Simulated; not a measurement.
# Spin waves in MnO

Manganosite (MnO) in the cubic space group Fm3̄m, with a = 4.446 Å. Magnons computed with PBEsol with a Hubbard term (U − J = 4.0 eV on Mn, a chosen value on which the result depends), from exchange couplings between the atomic moments.

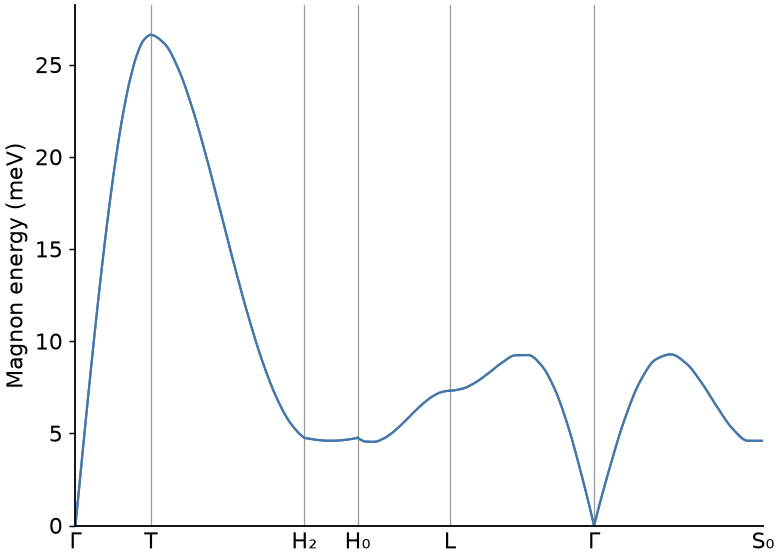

The order computed is antiferromagnetic, with moments of 4.23 μB on Mn. Of the magnetic orders that were compared for this material it has the lowest energy; the real crystal may still order differently. Two branches, one for each magnetic atom of the cell and coinciding, reach up to 26.6 meV, at T. From Γ towards T the energy starts out roughly in proportion to the wavevector, as it should in an antiferromagnet. The path runs in the Brillouin zone of the magnetic cell, which is smaller than that of the crystal. The calculation knows no magnetic anisotropy, which would open a small gap at Γ.

The run (SCF, exchange couplings and bands, from a saved state, PBEsol+U, spin-polarised, MnO, 4 atoms, k-mesh 10×10×5, cutoff 420 eV) took 1.8 min on 4 threads of Arm Neoverse V2, shared host. The earlier runs whose files it reads are not counted.
